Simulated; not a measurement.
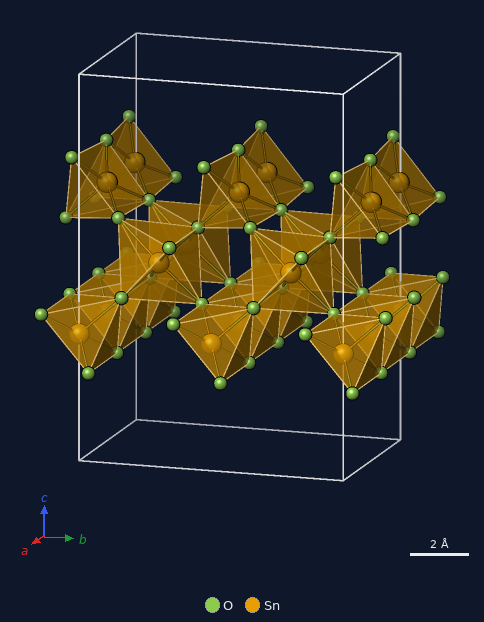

Fig. 1: The input geometry (polyhedral view of the 1 × 2 repeat of the cell, with the vacuum cut short, seen slightly off an axis; polyhedra are completed across the faces of the cell).

Single-point calculation, with input and output: SnO2

The run: single-point calculation of SnO2 (slab, 18 atoms in the cell). Method and program: DFT PBEsol, scalar-relativistic, plane waves, PAW, no spin polarisation.

The structure derives from a Materials Project entry. It belongs to a series of runs on one base structure; here: the slab alone at its places under the adsorbate.

What the program printed:
```
Engine: dft, aarch64-unknown-linux-gnu
Pseudopotentials: kind: paw
Pseudopotential: O, paw, valence charge 6, recommended cutoff 420 eV (normal), O.paw
Pseudopotential: Sn, paw, valence charge 14, recommended cutoff 420 eV (normal), Sn.paw
Functional definition: PBEsol
  exchange = pbesol_x
  correlation = pbesol_c
Crystal: 18 atoms, lattice volume = 823.341 Å³
Basis set: ecut = 420 eV, 16107 PW (Γ), exchange–correlation on 90×72×360 points (8 copies of the dense FFT grid, shifted against one another)
Bands: 96, of which v1, the nominal top of the filled ones, is band 78 counted from 1 (77 counted from 0)
Symmetry: 2 space group operations
Space group: Pm (ITA 6), of the structure as read, at distance tolerance 9.4e-5 Å
k-points: 9 of 20 (time reversal used)
Non-local potential: O, projectors of the file, l = 0: 2, l = 1: 2, l = 2: 1
Non-local potential: Sn, projectors of the file, l = 0: 2, l = 1: 2, l = 2: 2, l = 3: 2
PAW form: soft (Blöchl's): semilocal exchange-correlation on the pseudo side does not see the compensation charge
PAW frozen core: O, regenerated for the run's functional, and the local potential with it (the file was generated under x = pbe(κ = 0.804, μ = 0.2195149727645171), c = pbe(β = 0.06672455060314922))
PAW frozen core: Sn, regenerated for the run's functional, and the local potential with it (the file was generated under x = pbe(κ = 0.804, μ = 0.2195149727645171), c = pbe(β = 0.06672455060314922))
PAW one-centre angular grid: O, 110 points (default); XC on 64 Gauss nodes
PAW one-centre angular grid: Sn, 590 points (default); XC on 64 Gauss nodes
Initial density: superposition of atomic densities (neutral atoms: chi_scale 0, normalization atom), corrected by the library's trained network
Initial wavefunctions: pseudopotential atomic-orbital guess
Functional: x = pbesol(κ = 0.804, μ = 0.12345679012345678), c = pbesol(β = 0.046)
SCF iter   1: F=—  HF=-42423.057530 eV  |F-HF|=—  |Δ(HF+E_count)|=         —  Δρ=8.09e-3  dr2=4.88e-1  ethr=1.77e-3  p=-0.099 e·Å  D=-2.19e-2 V/Å  ΔV_dip=0.57 eV  dr2_dipole=1.51e-2  V_vac-E_F(+/−)=7.22/6.65 eV  ⟨swp⟩=7.7  Hψ=3905  notcnv=0  defer=36
efield: sawtooth ramp at fractional position 0.9575 (placed from the atoms, in the widest stretch of the axis that holds none; the zero of the levels goes with the place), width 0.0400; the density the first Hamiltonian is built on has a dipole p = -0.099 e·Å; the dipole correction subtracts the counter field D = -2.19e-2 V/Å, which shifts the + side's vacuum level by +0.57 eV against the − side's; the planar-averaged density in the ramp window peaks in size at 1.9e-6 e/Å³
preconditioner: auto → Resta (q_TF=auto, 2.068 Å⁻¹)  ε∞=1.8  [insulator: Δε(μ)=0.693 eV  Ē_g=17.810 eV  σ=0.050 eV  W_gap=1.00  n_scr=126 (ndim 8)  ℏωp=16.2 eV  f_vac=0.675  D(μ)=0.00/eV (n_scr^D=0)  ε∞_Penn≈1.8  vacuum switching on, ρ_ref=2.3e-2 e/Å³]
SCF iter   2: F=—  HF=-42422.959881 eV  |F-HF|=—  |Δ(HF+E_count)|=   9.76e-2  Δρ=3.86e-3  dr2=1.12e-1  ethr=3.13e-4  p=-0.212 e·Å  D=-4.67e-2 V/Å  ΔV_dip=1.22 eV  dr2_dipole=3.59e-3  V_vac-E_F(+/−)=7.65/6.43 eV  ⟨swp⟩=3.0  Hψ=1569  notcnv=0  defer=111
SCF iter   3: F=—  HF=-42422.937362 eV  |F-HF|=—  |Δ(HF+E_count)|=   2.25e-2  Δρ=1.37e-3  dr2=1.61e-2  ethr=7.21e-5  p=-0.176 e·Å  D=-3.88e-2 V/Å  ΔV_dip=1.01 eV  dr2_dipole=9.25e-4  V_vac-E_F(+/−)=7.54/6.52 eV  ⟨swp⟩=2.0  Hψ=1175  notcnv=0  defer=111
SCF iter   4: F=—  HF=-42422.935387 eV  |F-HF|=—  |Δ(HF+E_count)|=   1.97e-3  Δρ=5.73e-4  dr2=2.06e-3  ethr=1.03e-5  p=-0.192 e·Å  D=-4.23e-2 V/Å  ΔV_dip=1.10 eV  dr2_dipole=3.05e-5  V_vac-E_F(+/−)=7.57/6.47 eV  ⟨swp⟩=2.0  Hψ=1316  notcnv=0  defer=111
SCF iter   5: F=—  HF=-42422.935565 eV  |F-HF|=—  |Δ(HF+E_count)|=   1.78e-4  Δρ=2.35e-4  dr2=3.43e-4  ethr=1.32e-6  p=-0.192 e·Å  D=-4.22e-2 V/Å  ΔV_dip=1.10 eV  dr2_dipole=1.47e-5  V_vac-E_F(+/−)=7.58/6.48 eV  ⟨swp⟩=2.8  Hψ=1494  notcnv=0  defer=111
SCF iter   6: F=—  HF=-42422.935687 eV  |F-HF|=—  |Δ(HF+E_count)|=   1.22e-4  Δρ=1.53e-4  dr2=2.16e-4  ethr=2.20e-7  p=-0.196 e·Å  D=-4.30e-2 V/Å  ΔV_dip=1.12 eV  dr2_dipole=6.26e-6  V_vac-E_F(+/−)=7.59/6.47 eV  ⟨swp⟩=2.0  Hψ=1104  notcnv=0  defer=111
SCF iter   7: F=—  HF=-42422.935706 eV  |F-HF|=—  |Δ(HF+E_count)|=   1.89e-5  Δρ=6.34e-5  dr2=3.22e-5  ethr=1.38e-7  p=-0.195 e·Å  D=-4.30e-2 V/Å  ΔV_dip=1.12 eV  dr2_dipole=6.99e-7  V_vac-E_F(+/−)=7.59/6.47 eV  ⟨swp⟩=2.0  Hψ=1086  notcnv=0  defer=111
SCF iter   8: F=—  HF=-42422.935615 eV  |F-HF|=—  |Δ(HF+E_count)|=   9.14e-5  Δρ=2.08e-5  dr2=2.71e-6  ethr=2.06e-8  p=-0.196 e·Å  D=-4.31e-2 V/Å  ΔV_dip=1.12 eV  dr2_dipole=2.27e-9  V_vac-E_F(+/−)=7.59/6.47 eV  ⟨swp⟩=2.0  Hψ=1086  notcnv=0  defer=111
SCF iter   9: F=—  HF=-42422.935616 eV  |F-HF|=—  |Δ(HF+E_count)|=   9.70e-7  Δρ=1.09e-5  dr2=6.31e-7  ethr=1.74e-9  p=-0.196 e·Å  D=-4.31e-2 V/Å  ΔV_dip=1.12 eV  dr2_dipole=2.48e-10  V_vac-E_F(+/−)=7.60/6.47 eV  ⟨swp⟩=2.0  Hψ=1101  notcnv=0  defer=111
SCF iter  10: F=—  HF=-42422.935616 eV  |F-HF|=—  |Δ(HF+E_count)|=   2.49e-7  Δρ=5.93e-6  dr2=1.75e-7  ethr=4.05e-10  p=-0.196 e·Å  D=-4.31e-2 V/Å  ΔV_dip=1.12 eV  dr2_dipole=7.82e-11  V_vac-E_F(+/−)=7.60/6.47 eV  ⟨swp⟩=2.0  Hψ=1024  notcnv=0  defer=111
SCF iter  11: F=—  HF=-42422.935616 eV  |F-HF|=—  |Δ(HF+E_count)|=   2.58e-7  Δρ=4.32e-6  dr2=1.49e-7  ethr=6.41e-11  p=-0.196 e·Å  D=-4.31e-2 V/Å  ΔV_dip=1.12 eV  dr2_dipole=2.68e-9  V_vac-E_F(+/−)=7.60/6.47 eV  ⟨swp⟩=20.7  Hψ=5108  notcnv=0
SCF iter  12: F=-42422.935616 eV  HF=-42422.935616 eV  |F-HF|=7.65e-9  |Δ(HF+E_count)|=   4.89e-8  Δρ=9.90e-7  dr2=7.12e-9  ethr=6.41e-11  p=-0.196 e·Å  D=-4.31e-2 V/Å  ΔV_dip=1.12 eV  dr2_dipole=3.90e-10  V_vac-E_F(+/−)=7.60/6.47 eV  ⟨swp⟩=5.7  Hψ=3243  notcnv=0
SCF 1 converged in 12 iterations: F = -42422.935616 eV  dr2 = 7.12e-9
  greatest PAW one-centre occupation: 0.997 electrons in one spin orbital (limit 2), on the Sn atom at site 8 (counted from 0), in its partial waves of l = 2
```

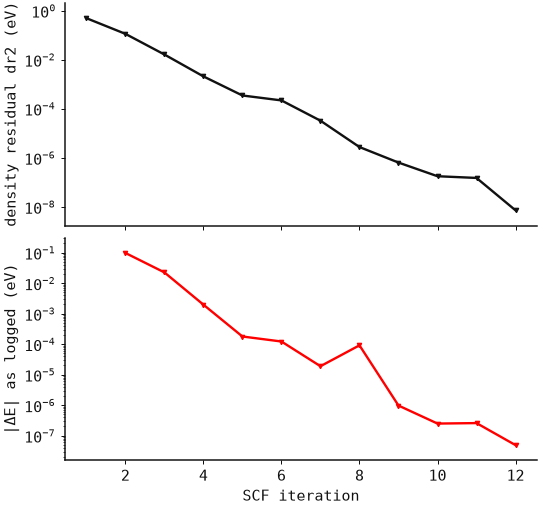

Fig. 2: Convergence of the self-consistent field: density residual dr2 and size of the energy change against the SCF iteration. The residual falls at every step.

```
SCF converged after 12 iterations
Free energy (F): -42422.935616 eV
Harris-Foulkes:  -42422.935616 eV  (|F-HF|=7.65e-9)
Internal energy: -42422.935616 eV  (E = F + TS)
E sigma→0 (E₀):  -42422.935616 eV
Fermi energy:    -2.375029 eV
Dipole field:    D = -0.043086 V/Å  (p = -0.196046 e·Å, saw-weighted, corrected)
Work function:   Φ+ = 7.5952 eV   Φ− = 6.4705 eV
Levels:          The Fermi level and band energies are counted from a zero that moves with the ramp; work functions are not
--- Per-component energies (eV) ---
  E_band       = -2327.130451
  E_kinetic    = 3209.192082
  E_local      = -168514.008577  (includes V_loc(G=0)·N_el)
  E_nonlocal   = 412.164552
  E_hartree    = 83440.843695
  E_xc         = -3125.190711
  E_vxc        = -1675.694371  (∫ρ·V_xc dr)
  E_paw        = -26271.916411  (= ΣΔE_a)
  E_vpaw       = -2639.906746  (= ΣTr[D̂ρ^β])
  E_aug_tail   = 0.028887  (compensation charges beyond the density's cutoff)
  E_efield     = 0.004223  (sawtooth field / dipole correction)
  E_vefield    = -0.593607  (∫n·V_field dr)
  E_ewald      = 68423.814150
  E_core_change = 2.132493  (= ΣΔE_core)
  E_smearing   = -0.000000  (= −TS)
  E_closure    = 0.000000  (closes the sum)
  Σ components = -42422.935616   (vs F -42422.935616, Δ=0.00e0)
--- Forces (eV/Å), atoms counted from 1 ---
  atom   1  O      0.00000000    -1.49991994     0.69163279
  atom   2  O      0.00000000    -1.48808739     0.65363271
  atom   3  Sn    -0.09838232     2.39217443    -0.45640639
  atom   4  Sn     0.09838232     2.39217443    -0.45640639
  atom   5  O      0.00000000    -0.50016066    -0.32065371
  atom   6  O      0.00000000    -0.71329831    -0.13924832
  atom   7  O     -0.07162870    -0.25626404    -0.19476398
  atom   8  O      0.07162870    -0.25626404    -0.19476398
  atom   9  Sn     0.00000000     0.06580532     0.44576475
  atom  10  Sn     0.00000000    -0.10978530     0.73542225
  atom  11  O      0.20413518    -0.16267033    -0.44750948
  atom  12  O     -0.20413518    -0.16267033    -0.44750948
  atom  13  O      0.00000000     0.08898179    -0.13462043
  atom  14  O      0.00000000     0.80294283    -0.68127723
  atom  15  Sn    -2.17461049    -1.18063356     1.79172231
  atom  16  Sn     2.17461049    -1.18063356     1.79172231
  atom  17  O      0.00000000     0.18168309    -0.34980899
  atom  18  O      0.00000000     1.58662324    -2.28684101
  max |Σ_I F_I| component: 8.77e-5 eV/Å
--- Band table (eV; the first three rows and the last of 9) ---
  k-point 0: bands = ["-24.4797", "-24.3949", "-24.3922", "-24.1070", "-23.9700", "-23.8667", "-23.7459", "-23.7036", "-23.6924", "-23.6855", "-23.6743", "-23.6741", "-23.6190", "-23.5961", "-23.5725", "-23.5160", "-23.4908", "-23.4579", "-23.4484", "-23.4181", "-23.3877", "-23.3773", "-23.3749", "-23.1768", "-23.1463", "-23.1243", "-23.1220", "-23.1116", "-23.0419", "-22.9142", "-22.0168", "-21.1701", "-20.7221", "-20.5887", "-20.0941", "-20.0871", "-19.2982", "-19.1816", "-19.0343", "-18.6970", "-18.3502", "-17.5125", "-11.0138", "-10.5781", "-10.4276", "-9.9145", "-9.4160", "-8.4075", "-8.3274", "-7.5172", "-7.2262", "-7.1695", "-7.0705", "-6.8951", "-6.7947", "-6.7195", "-6.2199", "-6.0866", "-6.0528", "-5.6700", "-5.4543", "-5.4074", "-5.0727", "-4.9117", "-4.8371", "-4.8164", "-4.7739", "-4.5296", "-4.3791", "-4.2816", "-4.1034", "-4.0354", "-3.8048", "-3.6725", "-3.5976", "-3.4856", "-3.2170", "-2.6264", "-2.1366", "-1.0829", "0.0300", "0.6294", "1.3092", "2.2291", "2.3054", "2.4881", "3.0600", "3.3592", "3.8248", "4.0948", "4.1963", "4.4207", "4.6837", "4.8130", "4.9889", "5.2274"]
  k-point 1: bands = ["-24.4505", "-24.3962", "-24.3894", "-24.1444", "-23.9717", "-23.8697", "-23.7756", "-23.7031", "-23.6930", "-23.6846", "-23.6745", "-23.6736", "-23.6197", "-23.5969", "-23.5720", "-23.5389", "-23.4854", "-23.4608", "-23.4475", "-23.4166", "-23.3920", "-23.3768", "-23.3744", "-23.1814", "-23.1471", "-23.1240", "-23.1187", "-23.1114", "-23.0418", "-22.9133", "-21.8672", "-20.9800", "-20.6966", "-20.5852", "-20.3340", "-20.0583", "-19.4265", "-19.2074", "-19.0431", "-18.6694", "-18.3578", "-17.5166", "-10.7849", "-10.7071", "-10.6357", "-9.9657", "-9.1959", "-8.1687", "-8.1477", "-7.9540", "-7.6938", "-7.2333", "-7.0610", "-6.8954", "-6.7568", "-6.3813", "-6.2326", "-6.1119", "-5.8475", "-5.7127", "-5.4422", "-5.3774", "-5.2738", "-4.8853", "-4.8388", "-4.7451", "-4.7205", "-4.6567", "-4.2765", "-4.2460", "-4.1703", "-4.0345", "-3.8253", "-3.6868", "-3.6213", "-3.4783", "-3.2169", "-2.6280", "-1.7900", "-0.8829", "-0.0790", "0.6569", "1.2052", "1.9782", "2.4702", "2.6233", "3.0246", "3.1521", "3.6543", "4.1525", "4.2313", "4.3204", "4.5207", "5.0249", "5.3011", "5.4566"]
  k-point 2: bands = ["-24.4092", "-24.3982", "-24.3465", "-24.2318", "-23.9724", "-23.8739", "-23.8420", "-23.7035", "-23.6937", "-23.6832", "-23.6748", "-23.6746", "-23.6209", "-23.5973", "-23.5712", "-23.5564", "-23.4865", "-23.4578", "-23.4459", "-23.4143", "-23.3971", "-23.3762", "-23.3739", "-23.1865", "-23.1483", "-23.1236", "-23.1154", "-23.1110", "-23.0417", "-22.9121", "-21.4649", "-20.8866", "-20.6547", "-20.5894", "-20.4749", "-20.0300", "-19.8499", "-19.1883", "-19.0581", "-18.6393", "-18.3707", "-17.5234", "-10.9863", "-10.8900", "-10.0848", "-10.0087", "-9.0098", "-8.5809", "-8.3347", "-7.7910", "-7.7380", "-7.2193", "-7.0278", "-6.9433", "-6.7724", "-6.3697", "-6.3369", "-6.0554", "-5.8914", "-5.7237", "-5.6001", "-5.3814", "-5.0360", "-4.8760", "-4.7899", "-4.7207", "-4.6235", "-4.5574", "-4.4120", "-4.2668", "-4.1026", "-3.9843", "-3.8409", "-3.7161", "-3.6514", "-3.4674", "-3.2573", "-2.6349", "-1.2475", "-0.4740", "-0.2401", "0.5686", "1.0255", "1.6295", "2.6088", "2.6657", "2.9943", "3.2642", "3.4755", "3.7156", "4.2326", "4.3952", "5.0193", "5.7291", "5.9245", "6.0943"]
  k-point 8: bands = ["-24.2809", "-24.2241", "-24.1770", "-24.1410", "-23.9703", "-23.9426", "-23.9184", "-23.8862", "-23.6923", "-23.6913", "-23.6555", "-23.6515", "-23.6431", "-23.6027", "-23.6011", "-23.5748", "-23.5638", "-23.4851", "-23.4693", "-23.4431", "-23.4410", "-23.4153", "-23.4098", "-23.2936", "-23.1480", "-23.1281", "-23.1115", "-23.0803", "-23.0708", "-23.0014", "-21.1660", "-21.0394", "-20.6676", "-20.5402", "-20.2981", "-20.0454", "-19.5299", "-19.4736", "-18.8345", "-18.7945", "-18.5396", "-17.6817", "-10.4231", "-10.3778", "-9.9075", "-9.8749", "-9.2772", "-9.2759", "-8.0288", "-7.9309", "-7.3181", "-7.3107", "-7.1038", "-7.0284", "-6.5020", "-6.4989", "-6.3140", "-6.2540", "-6.0419", "-6.0369", "-5.8158", "-5.3248", "-5.2210", "-5.1715", "-4.9211", "-4.8573", "-4.7612", "-4.7234", "-4.3638", "-4.3511", "-4.1085", "-4.0978", "-3.8443", "-3.7603", "-3.7265", "-3.6333", "-3.2278", "-2.6477", "-0.4899", "-0.4855", "0.5025", "0.5223", "1.2160", "1.3937", "3.2470", "3.2721", "3.6275", "3.6728", "4.3647", "4.3684", "4.7234", "4.8770", "5.1171", "5.1638", "5.5442", "5.6746"]
```

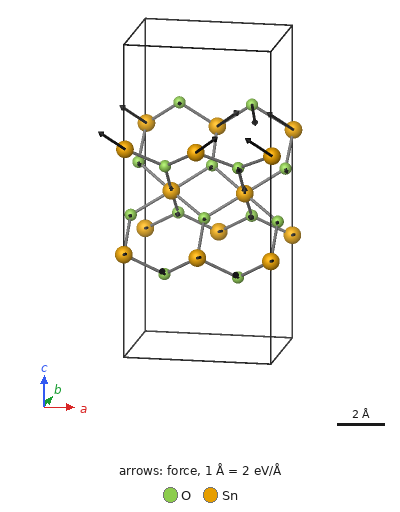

Fig. 3: Forces on the atoms as black arrows (ball-and-stick view of the cell of the calculation, with the vacuum cut short, seen slightly off an axis); the smallest are left out. The largest act on Sn15, Sn16 (3.06 eV/Å); O18 (2.78 eV/Å); Sn3, Sn4 (2.44 eV/Å); O1 (1.65 eV/Å), among others. Atoms are counted from 1 in the order of the input and aren't labelled in the picture. The geometry is not a stationary point of this energy.

This output came from the following input.

The input:
```yaml
crystal:
  lattice:
    - [6.481796, 0.0, 0.0]
    - [0.0, 4.866582, 0.0]
    - [0.0, 0.0, 26.1012020153]
  atoms:
    - { symbol: O, position: [0.25, 0.178958, 0.3448117062] }
    - { symbol: O, position: [0.75, 0.178958, 0.3448117062] }
    - { symbol: Sn, position: [0.0, 0.0, 0.382993821] }
    - { symbol: Sn, position: [0.5, 0.0, 0.382993821] }
    - { symbol: O, position: [0.25, 0.821042, 0.4211759358] }
    - { symbol: O, position: [0.75, 0.821042, 0.4211759358] }
    - { symbol: O, position: [0.0, 0.321042, 0.4365316934] }
    - { symbol: O, position: [0.5, 0.321042, 0.4365316934] }
    - { symbol: Sn, position: [0.25, 0.5000946837, 0.4724474016] }
    - { symbol: Sn, position: [0.75, 0.4954319116, 0.473652545] }
    - { symbol: O, position: [-0.0005237347, 0.6835991891, 0.5107450786] }
    - { symbol: O, position: [0.5005237347, 0.6835991891, 0.5107450786] }
    - { symbol: O, position: [0.25, 0.2047430035, 0.5277167101] }
    - { symbol: O, position: [0.75, 0.1889205314, 0.5309475662] }
    - { symbol: Sn, position: [0.0087840059, -0.0073232964, 0.5631873599] }
    - { symbol: Sn, position: [0.4912159941, -0.0073232964, 0.5631873599] }
    - { symbol: O, position: [0.25, 0.8795229884, 0.6063625292] }
    - { symbol: O, position: [0.75, 0.8352819483, 0.6101088673] }
basis:
  ecutwfc: 420.0
  fft_grid_basis: typed
kpoints:
  mp_grid: { grid: [4, 5, 1] }
hamiltonian:
  xc: pbesol
  pseudopotentials: { kind: paw }
scf:
  occupations: { method: gaussian, width: 0.05 }
output:
  forces: true
  eigenvalues: true
  write_density: true
  volumetric_format: npy
efield:
  axis: 3
  dipole_correction: true
  ramp_width: 0.04
```

Launch command:
```bash
dft run input.yaml --threads 4 --pin off --max-ram 8847MiB --backend cpu --events-out ev --progress --plain --runs-dir out
```

Summary:

- outcome: converged
- electrons treated: 156
- free energy: −42422.9356 eV
- work function, top face: 7.60 eV
- work function, bottom face: 6.47 eV
- Fermi energy: −2.375 eV
- gap on the k-point mesh: 0.48 eV
- work function (upper face): 7.60 eV
- largest force (length of the vector): 3.055 eV/Å
- hardware: 4 threads of Arm Neoverse V2, 24 GiB of memory available, shared host
- wall time: 31 s (CPU time 2 min)
- peak memory: 1.9 GiB
